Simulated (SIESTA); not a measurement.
## A series of single points on NdSb

System: NdSb (P4/mmm, 2 atoms in the cell).
Method: Kohn-Sham DFT of a periodic cell, PBE, PseudoDojo 0.4 standard with PseudoDojo 3+ lanthanides (4f in the core), converted to PSML, spin-polarised (SIESTA 5.4.2).

The 7 runs differ only in the geometry, by an even scaling of the cell at fixed fractional positions. The structure derives from a Materials Project entry.

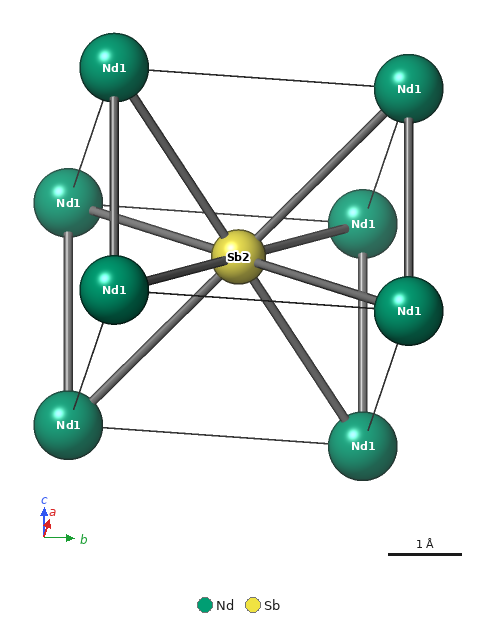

Figure 1. The structure of run 4 (ball-and-stick view of the cell of the calculation, seen at an oblique angle; atoms are numbered from 1 in the order of the input).

### Input of run 4
```
SystemName                      NdSb
SystemLabel                     NdSb
NumberOfSpecies                 2
NumberOfAtoms                   2
%block ChemicalSpeciesLabel
  1  60 Nd
  2  51 Sb
%endblock ChemicalSpeciesLabel

UseStructFile                   true

%block kgrid.MonkhorstPack
    7   0   0  0.0
    0   7   0  0.0
    0   0   8  0.0
%endblock kgrid.MonkhorstPack
XC.Functional                   GGA
XC.Authors                      PBE
PAO.BasisSize                   DZP
PAO.EnergyShift                 0.002 Ry
Mesh.Cutoff                     800 Ry
Spin                            polarized
%block DM.InitSpin
    1   3.000
    2   0.000
%endblock DM.InitSpin
OccupationFunction              FD
ElectronicTemperature           0.05 eV
MaxSCFIterations                200
SCF.MustConverge                false
SCF.Mixer.Method                Pulay
SCF.Mixer.Weight                0.1
SCF.Mixer.History               10
SCF.DM.Tolerance                5.0e-05
SCF.H.Tolerance                 1.0e-03 eV
WriteForces                     true
Charge.Mulliken                 end
Charge.Hirshfeld                end
Charge.Voronoi                  end
SaveRho                         true
SaveElectrostaticPotential      true
%block SyntheticAtoms
  1
  6 6 5 5
  2.0 0.0 1.0 0.0
%endblock SyntheticAtoms
%block PAO.Basis
  Nd 5
  n=5 0 1
    4.073
  n=6 0 2
    9.500 0.000
  n=5 1 1
    4.849
  n=6 1 1
    9.500
  n=5 2 2
    8.844 0.000
%endblock PAO.Basis
```

### File NdSb.STRUCT_IN of run 4
```
   4.1094780000     0.0000000000     0.0000000000
   0.0000000000     4.1094780000     0.0000000000
   0.0000000000     0.0000000000     3.4508070000
2
1  60    0.0000000000     0.0000000000     0.0000000000
2  51    0.5000000000     0.5000000000     0.5000000000
```

Command:
```bash
siesta NdSb.fdf > NdSb.out 2>&1
```

Run 3 has the same physical settings and fractional positions; its lattice vectors (Å) are:
```
   4.081897    0.000000    0.000000
   0.000000    4.081897    0.000000
   0.000000    0.000000    3.427647
```

### Results, with one run withheld

| run | volume per atom (Å³) | free energy per atom, from the lowest run given (meV) | pressure (GPa) |
| --- | --- | --- | --- |
| 1 | 27.390 | 33.13 | 5.34 |
| 2 | 27.973 | 16.82 | 3.68 |
| 3 | 28.556 | ? | ? |
| 4 | 29.138 | 0.77 | 0.84 |
| 5 | 29.721 | 0.00 | −0.38 |
| 6 | 30.304 | 3.41 | −1.46 |
| 7 | 30.887 | 10.59 | −2.47 |

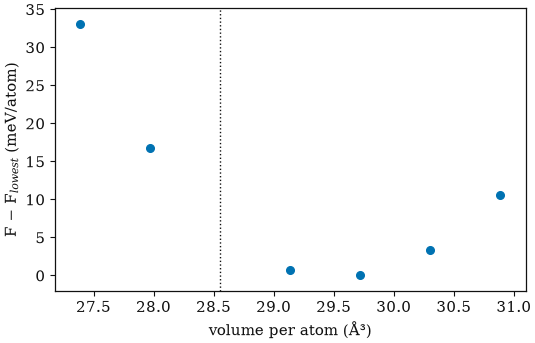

Figure 2. Free energy per atom of the runs given; the dotted line marks run 3.

Estimate the energy of run 3 from the others.

A cubic polynomial in V^(−2/3) (the Birch–Murnaghan form), fitted to the 6 runs given, misses them by at most 0.01 meV per atom. With x = V^(−2/3) − 0.10548 Å⁻², it reads F = 0.52916 + 1863.9 x + 1.1454e+06 x² + 1.2375e+06 x³ (meV per atom). At run 3 it gives 6.21 meV per atom, and the run itself gives 6.21. The slope of the fit gives a pressure −dF/dV of 2.18 GPa there, and the run prints 2.19 GPa. The fit has its minimum at 29.532 Å³ per atom, where V d²F/dV² gives 60.3 GPa. Cell shape and fractional positions are held, so this is the stiffness under even scaling; the relaxed bulk modulus wasn't computed.

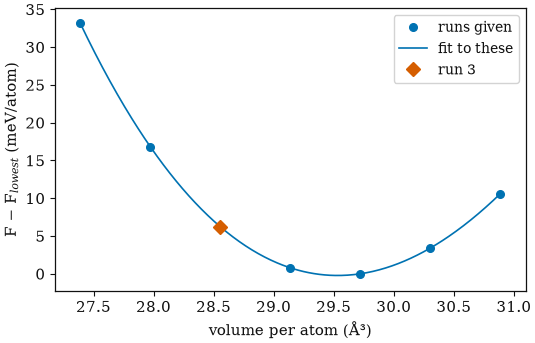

Figure 3. The fit and the withheld run.

### Some lines of the output (run 3)
```
[...]
outcell: Cell volume (Ang**3)        :     57.1110
stepf: Fermi-Dirac step function
siesta: Etot    =     -3516.137246
siesta: FreeEng =     -3516.144099
        iscf     Eharris(eV)        E_KS(eV)     FreeEng(eV)     dDmax    Ef(eV) dHmax(eV)
siesta: E_KS(eV) =            -3516.2943
siesta: E_KS - E_eggbox =     -3516.2943
siesta: Etot    =     -3516.294311
siesta: FreeEng =     -3516.305096
siesta:         Fermi =      -4.919244
siesta: Cell volume =         57.111040 Ang**3
    Orbital volume contribution        =           3.675627 eV
```

Notes: Points of doubt noted for this run: mulliken charges of long orbitals; trivalent lanthanide file without f moment. With a small basis of atomic orbitals these values can differ much from converged plane-wave results.

Timing: 7 timed runs behind this (PBE single point; inputs of 2 atoms) needed 3.9 to 4.6 min of wall time each (median 4.2 min), on one thread of Intel Xeon Platinum 8488C (Sapphire Rapids). The hosts were shared with other jobs, which can slow a run.
